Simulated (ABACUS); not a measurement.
## Run report: PbS, band-structure run

PbS (2 atoms in the cell), computed with Kohn-Sham DFT of a periodic cell, LDA, PseudoDojo NC SR 0.4.1 LDA stringent, no spin polarisation (ABACUS 3.10.1).

The structure derives from an entry of the Crystallography Open Database. It belongs to a series of runs on one base structure; here: bands on the converged density.

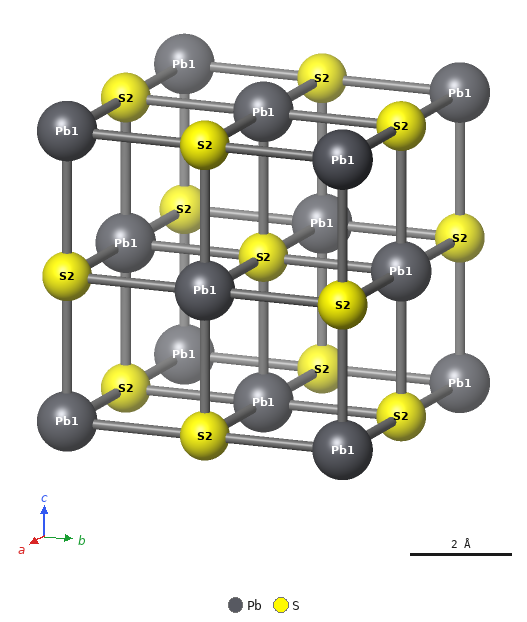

Fig. 1: The structure as given in the input (ball-and-stick view of the cell 4 times as large as that of the calculation, set on its symmetry axes, seen slightly off an axis; atoms are numbered from 1 in the order of the input). Near neighbours in the crystal (not all of them lie inside the picture): Pb has 6 S at 2.97 Å; S has 6 Pb at 2.97 Å.

The input
```
INPUT_PARAMETERS
suffix              PbS
calculation         nscf
basis_type          lcao
pseudo_dir          ./
orbital_dir         ./
symmetry            -1
dft_functional      pz
ecutwfc             100.0
pseudo_rcut         10
nspin               1
nbands              24
ks_solver           genelpa
smearing_method     fd
smearing_sigma      0.00367493
scf_thr             1e-07
scf_nmax            100
mixing_type         broyden
mixing_beta         0.7
init_chg            file
out_band            1
```

File STRU
```
ATOMIC_SPECIES
Pb 207.2000 Pb.upf
S 32.0600 S.upf

NUMERICAL_ORBITAL
Pb_confined-atom_8au_3s3p2d.orb
S_confined-atom_7au_2s2p1d.orb

LATTICE_CONSTANT
1.8897261246

LATTICE_VECTORS
0.0000000000 2.9657500000 2.9657500000
2.9657500000 0.0000000000 2.9657500000
2.9657500000 2.9657500000 0.0000000000

ATOMIC_POSITIONS
Direct

Pb
0.0
1
0.0000000000 0.0000000000 0.0000000000 1 1 1

S
0.0
1
0.5000000000 0.5000000000 0.5000000000 1 1 1
```

File KPT
```
K_POINTS
12
Line
0.00000000 0.00000000 0.00000000 10 // G
0.50000000 0.00000000 0.50000000 10 // X
0.50000000 0.25000000 0.75000000 10 // W
0.37500000 0.37500000 0.75000000 10 // K
0.00000000 0.00000000 0.00000000 10 // G
0.50000000 0.50000000 0.50000000 10 // L
0.62500000 0.25000000 0.62500000 10 // U
0.50000000 0.25000000 0.75000000 10 // W
0.50000000 0.50000000 0.50000000 10 // L
0.37500000 0.37500000 0.75000000 1 // K
0.62500000 0.25000000 0.62500000 10 // U
0.50000000 0.00000000 0.50000000 1 // X
```

Run on 4 threads of Intel Xeon (Sapphire Rapids), 16 GiB of memory available, shared host.

Launch command:
```bash
OMP_NUM_THREADS=1 mpirun -np 4 abacus > log
```

Output
```
ABACUS v3.10.1

               Atomic-orbital Based Ab-initio Computation at UStc

 ------------------------------------------------------------------------------------

 READING GENERAL INFORMATION
                           global_out_dir = OUT.PbS/
                           global_in_card = INPUT
                               pseudo_dir = ./
                              orbital_dir = ./
                                    DSIZE = 4
                                    GSIZE = 1

 READING UNITCELL INFORMATION
                                    ntype = 2
                  lattice constant (Bohr) = 1.88973
              lattice constant (Angstrom) = 1

 READING ATOM TYPE 1
                               atom label = Pb
                      L=0, number of zeta = 3
                      L=1, number of zeta = 3
                      L=2, number of zeta = 2
             number of atom for this type = 1

 READING ATOM TYPE 2
                               atom label = S
                      L=0, number of zeta = 2
                      L=1, number of zeta = 2
                      L=2, number of zeta = 1
             number of atom for this type = 1

                        TOTAL ATOM NUMBER = 2
DIRECT COORDINATES
    atom                   x                   y                   z     mag                  vx                  vy                  vz
taud_Pb1            0.0000000000        0.0000000000        0.0000000000  0.0000        0.0000000000        0.0000000000        0.0000000000
taud_S1            0.5000000000        0.5000000000        0.5000000000  0.0000        0.0000000000        0.0000000000        0.0000000000

                          Volume (Bohr^3) = 352.071
                             Volume (A^3) = 52.1715

 Lattice vectors: (Cartesian coordinate: in unit of a_0)
                   +0            +2.96575            +2.96575
             +2.96575                  +0            +2.96575
             +2.96575            +2.96575                  +0
 Reciprocal vectors: (Cartesian coordinate: in unit of 2 pi/a_0)
            -0.168591           +0.168591           +0.168591
            +0.168591           -0.168591           +0.168591
            +0.168591           +0.168591           -0.168591
 The esolver type has been set to : ksdft_lcao

                PAO radial cut off (Bohr) = 10

 Read in pseudopotential file is Pb.upf
                     pseudopotential type = NC
          exchange-correlation functional = SLAPWNOGXNOGC
                 nonlocal core correction = 1
                        valence electrons = 22
                                     lmax = 2
                           number of zeta = 5
                     number of projectors = 6
                           L of projector = 0
                           L of projector = 0
                           L of projector = 1
                           L of projector = 1
                           L of projector = 2
                           L of projector = 2
 XC functional updated to : pz
          exchange-correlation functional = PZ
                PAO radial cut off (Bohr) = 10

 Read in pseudopotential file is S.upf
                     pseudopotential type = NC
          exchange-correlation functional = SLAPWNOGXNOGC
                 nonlocal core correction = 1
                        valence electrons = 6
                                     lmax = 2
                           number of zeta = 2
                     number of projectors = 6
                           L of projector = 0
                           L of projector = 0
                           L of projector = 1
                           L of projector = 1
                           L of projector = 2
                           L of projector = 2
 XC functional updated to : pz
          exchange-correlation functional = PZ
     initial pseudo atomic orbital number = 17

 SETUP THE ELECTRONS NUMBER
            electron number of element Pb = 22
      total electron number of element Pb = 22
             electron number of element S = 6
       total electron number of element S = 6
            AUTOSET number of electrons:  = 28
                           occupied bands = 14
                                   NLOCAL = 35
                                   NBANDS = 24
                                   NBANDS = 24
                                   NLOCAL = 35

%%%%%%%%%%%%%%%%%%%%%%%%%%%%%%%%%%%%%%%%%%%%%%%%%%%%%%%%%%%%%%%%%%%%%%%%%%%%%%%%%%%%%%%%%%%%%%%%%%%%%%%%%%
 Warning: the number of valence electrons in pseudopotential > 4 for Pb: [Xe] 4f14 5d10 6s2 6p2
 Pseudopotentials with additional electrons can yield (more) accurate outcomes, but may be less efficient.
 If you're confident that your chosen pseudopotential is appropriate, you can safely ignore this warning.
%%%%%%%%%%%%%%%%%%%%%%%%%%%%%%%%%%%%%%%%%%%%%%%%%%%%%%%%%%%%%%%%%%%%%%%%%%%%%%%%%%%%%%%%%%%%%%%%%%%%%%%%%%

 SETUP THE PLANE WAVE BASIS
 energy cutoff for charge/potential (unit:Ry) = 400
            fft grid for charge/potential = [ 54, 54, 54 ]
                        fft grid division = [ 2, 2, 2 ]
        big fft grid for charge/potential = [ 27, 27, 27 ]
                                     nbxx = 5103
                                     nrxx = 40824

 SETUP PLANE WAVES FOR CHARGE/POTENTIAL
                    number of plane waves = 47591
                         number of sticks = 1735

 PARALLEL PW FOR CHARGE/POTENTIAL
     PROC   COLUMNS(POT)             PW
        1            434          11899
        2            434          11899
        3            434          11897
        4            433          11896
 --------------- sum -------------------
        4           1735          47591
                            number of |g| = 423
                                  max |g| = 36.1541
                                  min |g| = 0.0852692

----------- Double Check Mixing Parameters Begin ------------
mixing_type: broyden
mixing_beta: 0.7
mixing_gg0: 1
mixing_gg0_min: 0.1
mixing_ndim: 8
----------- Double Check Mixing Parameters End ------------

 SETUP K-POINTS
                                    nspin = 1
                                   nkstot = 102
K-POINTS DIRECT COORDINATES
 KPOINTS    DIRECT_X    DIRECT_Y    DIRECT_Z  WEIGHT
       1  0.00000000  0.00000000  0.00000000  1.0000
       2  0.05000000  0.00000000  0.05000000  1.0000
       3  0.10000000  0.00000000  0.10000000  1.0000
       4  0.15000000  0.00000000  0.15000000  1.0000
       5  0.20000000  0.00000000  0.20000000  1.0000
       6  0.25000000  0.00000000  0.25000000  1.0000
       7  0.30000000  0.00000000  0.30000000  1.0000
       8  0.35000000  0.00000000  0.35000000  1.0000
       9  0.40000000  0.00000000  0.40000000  1.0000
      10  0.45000000  0.00000000  0.45000000  1.0000
      11  0.50000000  0.00000000  0.50000000  1.0000
      12  0.50000000  0.02500000  0.52500000  1.0000
      13  0.50000000  0.05000000  0.55000000  1.0000
      14  0.50000000  0.07500000  0.57500000  1.0000
      15  0.50000000  0.10000000  0.60000000  1.0000
      16  0.50000000  0.12500000  0.62500000  1.0000
      17  0.50000000  0.15000000  0.65000000  1.0000
      18  0.50000000  0.17500000  0.67500000  1.0000
      19  0.50000000  0.20000000  0.70000000  1.0000
      20  0.50000000  0.22500000  0.72500000  1.0000
      21  0.50000000  0.25000000  0.75000000  1.0000
      22  0.48750000  0.26250000  0.75000000  1.0000
      23  0.47500000  0.27500000  0.75000000  1.0000
      24  0.46250000  0.28750000  0.75000000  1.0000
      25  0.45000000  0.30000000  0.75000000  1.0000
      26  0.43750000  0.31250000  0.75000000  1.0000
      27  0.42500000  0.32500000  0.75000000  1.0000
      28  0.41250000  0.33750000  0.75000000  1.0000
      29  0.40000000  0.35000000  0.75000000  1.0000
      30  0.38750000  0.36250000  0.75000000  1.0000
[... 72 further k points ...]

           k-point number in this process = 102
       minimum distributed K point number = 102

[... K-POINTS CARTESIAN COORDINATES: 102 rows ...]

[... K-POINTS DIRECT COORDINATES: 102 rows ...]

 SETUP PLANE WAVES FOR WAVE FUNCTIONS
     energy cutoff for wavefunc (unit:Ry) = 100
              fft grid for wave functions = [ 54, 54, 54 ]
                    number of plane waves = 7119
                         number of sticks = 499

 PARALLEL PW FOR WAVE FUNCTIONS
     PROC   COLUMNS(POT)             PW
        1            125           1781
        2            124           1779
        3            124           1779
        4            126           1780
 --------------- sum -------------------
        4            499           7119

 SET NONLOCAL PSEUDOPOTENTIAL PROJECTORS
 SET NONLOCAL PSEUDOPOTENTIAL PROJECTORS
 max number of nonlocal projetors among all species is 6

 -------------------------------------------
 NONSELF-CONSISTENT
 -------------------------------------------

 SETUP SEARCHING RADIUS FOR PROGRAM TO SEARCH ADJACENT ATOMS
                  longest orb rcut (Bohr) = 8
   longest nonlocal projector rcut (Bohr) = 1.74
                     search radius (Bohr) = 19.5
              searching radius is (Bohr)) = 19.5
         searching radius unit is (Bohr)) = 1.89
                         PeriodicBoundary = 1
                        Radius(unit:lat0) = 10.3
                                   glayer = [ 5, 5, 5 ]
                             glayer_minus = [ 4, 4, 4 ]

Find the coordinate range of the input atom(unit:lat0).
                                  min_tau = [ -23.7, -23.7, -23.7 ]
                                  max_tau = [ 26.7, 26.7, 26.7 ]
                                BoxNumber = [ 9, 9, 9 ]

 SETUP EXTENDED REAL SPACE GRID FOR GRID INTEGRATION
                          real space grid = [ 54, 54, 54 ]
                 big cell numbers in grid = [ 27, 27, 27 ]
             meshcell numbers in big cell = [ 2, 2, 2 ]
                        extended fft grid = [ 34, 34, 34 ]
                dimension of extened grid = [ 96, 96, 96 ]
                            UnitCellTotal = 125
              Atom number in sub-FFT-grid = 2
    Local orbitals number in sub-FFT-grid = 35
                                ParaV.nnr = 19866
                                 init_chg = file
 try to read charge from file
 Read in the charge density: OUT.PbS//PbS-CHARGE-DENSITY.restart

 LCAO ALGORITHM --------------- ION=   1  ELEC=   1--------------------------------
[... levels at 102 k points of this process ...]

 Density error is 0.00000000000
----------------------------------------------------------
     Energy           Rydberg                 eV
----------------------------------------------------------
 E_KohnSham     -441.6598994252      -6009.0912102897
 E_KS(sigma->0) -441.6598899352      -6009.0910811721
 E_Harris       -441.6598994252      -6009.0912102897
 E_band         -53.0194120431       -721.3661083956
 E_one_elec     -259.0741297781      -3524.8843693741
 E_Hartree      129.4936921970       1761.8520689368
 E_xc           -73.7139248045       -1002.9293992842
 E_Ewald        -238.3655180596      -3243.1292523330
 E_entropy(-TS) -0.0000189799        -0.0002582352
 E_descf        0.0000000000         0.0000000000
 E_exx          0.0000000000         0.0000000000
 E_Fermi        0.7226409393         9.8320343826
----------------------------------------------------------

 charge density convergence is achieved
 final etot is -6009.0912103 eV
 EFERMI = 9.8320343826 eV

 STATE ENERGY(eV) AND OCCUPATIONS    NSPIN == 1
 1/102 kpoint (Cartesian) = 0.0000 0.0000 0.0000 (1497 pws)
       1       -130.000      0.0196078
       2       -71.5924      0.0196078
       3       -71.5924      0.0196078
       4       -71.5924      0.0196078
       5       -7.08071      0.0196078
       6       -7.08071      0.0196078
       7       -7.08071      0.0196078
       8       -7.07759      0.0196078
       9       -7.07759      0.0196078
      10       -3.97169      0.0196078
      11        3.47159      0.0196078
      12        7.51747      0.0196078
      13        7.51747      0.0196078
      14        7.51747      0.0196078
      15        14.7315    5.45123e-45
      16        14.7315    5.45123e-45
      17        14.7315    5.45123e-45
      18        16.3458    5.18338e-59
      19        16.3458    5.18338e-59
      20        16.3458    5.18338e-59
      21        18.7517    6.56484e-80
      22        18.7517    6.56484e-80
      23        19.4882    2.63037e-86
      24        30.8339        0.00000

 2/102 kpoint (Cartesian) = 0.0000 0.016859 0.0000 (1494 pws)
       1       -130.000      0.0196078
       2       -71.5923      0.0196078
       3       -71.5923      0.0196078
       4       -71.5923      0.0196078
       5       -7.08137      0.0196078
       6       -7.07945      0.0196078
       7       -7.07928      0.0196078
       8       -7.07928      0.0196078
       9       -7.07693      0.0196078
      10       -3.94192      0.0196078
      11        3.37057      0.0196078
      12        7.48240      0.0196078
      13        7.48240      0.0196078
      14        7.67731      0.0196078
      15        14.1935    2.56442e-40
      16        14.6500    2.78262e-44
      17        14.6500    2.78262e-44
      18        16.2592    2.93018e-58
      19        16.5772    5.06174e-61
      20        16.5772    5.06174e-61
      21        18.7907    3.01081e-80
      22        19.0416    1.99020e-82
      23        19.8627        0.00000
      24        30.3606        0.00000

 3/102 kpoint (Cartesian) = 0.0000 0.033718 0.0000 (1497 pws)
       1       -130.000      0.0196078
       2       -71.5923      0.0196078
       3       -71.5923      0.0196078
       4       -71.5923      0.0196078
       5       -7.08555      0.0196078
       6       -7.08328      0.0196078
       7       -7.07504      0.0196078
       8       -7.07504      0.0196078
       9       -7.07503      0.0196078
      10       -3.85269      0.0196078
      11        3.11849      0.0196078
      12        7.38007      0.0196078
      13        7.38007      0.0196078
      14        8.07839      0.0196078
      15        13.1127    6.26033e-31
      16        14.5114    4.44594e-43
      17        14.5114    4.44594e-43
      18        16.0139    3.95399e-56
      19        17.1561    4.74609e-66
      20        17.1561    4.74609e-66
      21        18.9060    3.00035e-81
      22        19.2759    1.83699e-84
      23        21.1278        0.00000
      24        29.4136        0.00000

 4/102 kpoint (Cartesian) = 0.0000 0.050577 0.0000 (1501 pws)
       1       -130.000      0.0196078
       2       -71.5923      0.0196078
       3       -71.5923      0.0196078
       4       -71.5923      0.0196078
       5       -7.09707      0.0196078
       6       -7.08626      0.0196078
       7       -7.07207      0.0196078
       8       -7.06829      0.0196078
       9       -7.06829      0.0196078
      10       -3.70499      0.0196078
      11        2.80920      0.0196078
      12        7.22164      0.0196078
      13        7.22164      0.0196078
      14        8.50010      0.0196078
      15        12.0928    4.52263e-22
      16        14.4319    2.18193e-42
      17        14.4319    2.18193e-42
      18        15.6498    5.74814e-53
      19        17.9396    7.42769e-73
      20        17.9396    7.42769e-73
      21        19.0922    7.23580e-83
      22        19.5002    2.07058e-86
      23        22.7483        0.00000
      24        28.3557        0.00000

 5/102 kpoint (Cartesian) = 0.0000 0.067437 0.0000 (1494 pws)
       1       -130.000      0.0196078
       2       -71.5924      0.0196078
       3       -71.5923      0.0196078
       4       -71.5923      0.0196078
       5       -7.11486      0.0196078
       6       -7.09001      0.0196078
       7       -7.06835      0.0196078
       8       -7.05962      0.0196078
       9       -7.05962      0.0196078
      10       -3.50262      0.0196078
      11        2.51348      0.0196078
      12        7.02619      0.0196078
      13        7.02619      0.0196078
      14        8.51684      0.0196078
      15        11.6351    4.27913e-18
      16        14.4459    1.64895e-42
      17        14.4459    1.64895e-42
      18        15.2210    3.04834e-49
      19        18.8505    9.10684e-81
      20        18.8505    9.10684e-81
      21        19.3388    5.21673e-85
      22        19.8087    4.33034e-89
      23        24.3829        0.00000
      24        27.3218        0.00000

 6/102 kpoint (Cartesian) = 0.0000 0.084296 0.0000 (1490 pws)
       1       -130.000      0.0196078
       2       -71.5925      0.0196078
       3       -71.5924      0.0196078
       4       -71.5924      0.0196078
       5       -7.13846      0.0196078
       6       -7.09417      0.0196078
       7       -7.06421      0.0196078
       8       -7.04986      0.0196078
       9       -7.04986      0.0196078
      10       -3.25470      0.0196078
      11        2.27317      0.0196078
      12        6.81618      0.0196078
      13        6.81618      0.0196078
      14        7.87477      0.0196078
      15        11.9890    3.60622e-21
      16        14.5489    2.09842e-43
      17        14.5489    2.09842e-43
      18        14.7825    1.96418e-45
      19        19.6283    1.59707e-87
      20        19.8289    2.88770e-89
      21        19.8289    2.88770e-89
      22        20.2292        0.00000
      23        25.5886        0.00000
      24        26.4173        0.00000

[... levels at 96 further k points ...]

 --------------------------------------------
 !FINAL_ETOT_IS -6009.091210289722 eV
 --------------------------------------------

 Output bands in file: OUT.PbS/BANDS_1.dat
```

Summary

```json
{"quantity": "outcome", "value": "converged"}
{"quantity": "space group (tolerance 0.01 Å)", "value": "Fm-3m (225)"}
{"quantity": "electrons treated", "value": "28"}
{"quantity": "Fermi energy of the self-consistent step", "value": "9.867 eV"}
{"quantity": "gap on the band path", "value": "0.46 eV"}
{"quantity": "wall time", "value": "0.95 s (CPU time 3.5 s)"}
{"quantity": "peak memory", "value": "0.44 GiB"}
```

Points of doubt noted for this run: home made orbitals. Spin–orbit coupling is left out, which matters for Pb.
